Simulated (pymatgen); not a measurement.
# BaMgF₄ seen with X-rays and with neutrons

BaMgF₄, orthorhombic, space group Cmc2₁ (No. 36); a = 4.127 Å, b = 14.515 Å and c = 5.820 Å. The two patterns below are simulations from the same structure, for Cu Kα radiation (1.5418 Å) and neutrons of 1.5402 Å (without magnetic scattering). The axis d doesn’t depend on the wavelength, so lines of the same planes stand at the same place.

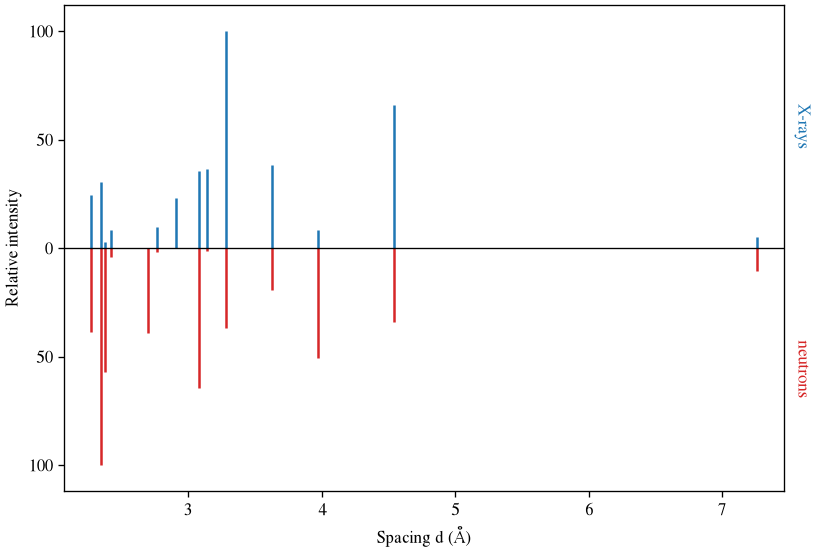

In the range that both cover, (111) (d = 3.280 Å) is the strongest line with X-rays and (112) (d = 2.347 Å) with neutrons. (112) goes from 30 % with X-rays to 100 % with neutrons. (111) goes from 100 % with X-rays to 37 % with neutrons. X-rays scatter from electrons, so Ba with 56 of them outweighs F with 9, and the atoms' scattering falls off towards small d. Neutrons scatter from nuclei, without such a fall-off, and with scattering lengths that have nothing to do with the number of electrons: 5.1 fm for Ba, 5.4 fm for Mg and 5.7 fm for F. Both patterns are scaled to their strongest line in the range shown; lines under about 1 % are missing.

Wall times of the underlying runs (pymatgen, BaMgF4), all on 1 thread of AMD EPYC 7R43 (Zen 3), shared host:

| run | wall time |
| --- | --- |
| X-ray powder pattern | 3 s |
| neutron powder pattern | 2.6 s |
